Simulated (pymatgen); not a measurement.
# Which structure gives this powder pattern?

A compound of lithium and sulfur in the ratio 2 : 1, with a density of 1.66 g/cm³, gives this powder pattern with X-rays of 0.7293 Å. What is its structure?

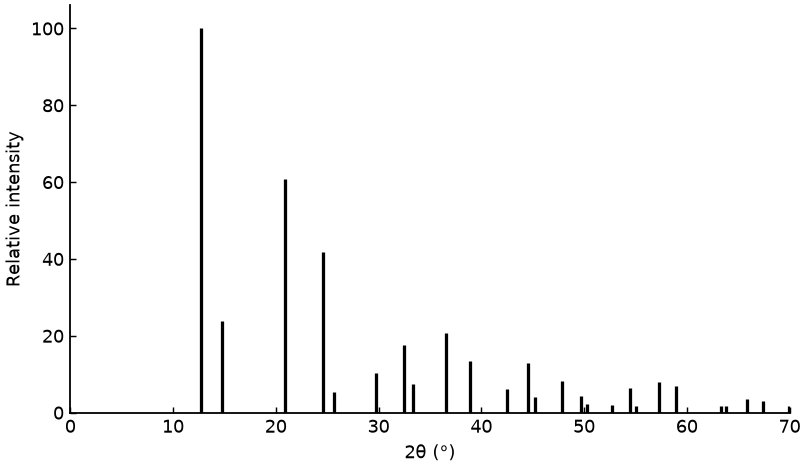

## Solution

1. With X-rays of 0.7293 Å the first seven lines stand at 2θ = 12.75°, 14.73°, 20.89°, 24.55°, 25.66°, 29.71° and 32.45°. Their sin² θ stand to each other as 3, 4, 8, 11, 12, 16 and 19, sums of three squares. Only lines with all indices odd or all even occur, so the lattice is face-centred cubic, with a = 5.689 Å.
2. A formula unit weighs 45.9 g/mol. With the density of 1.66 g/cm³ the cell holds ρa³N_A/M = 4.00 of them, so four.
3. The four sulfur atoms take the points of the face-centred lattice. Eight lithium atoms fit where a cubic cell has eight equal places of high symmetry, at the quarters of its diagonals.

Li₂S has the fluorite structure with the places of metal and nonmetal exchanged (antifluorite), space group Fm3̄m, a = 5.689 Å. Each lithium atom has four sulfur neighbours at √3a/4 = 2.46 Å. (The pattern is a simulation.)

The run (pymatgen, X-ray powder pattern, Li2S) took 1.4 s on 1 thread of Arm Neoverse V1, shared host.
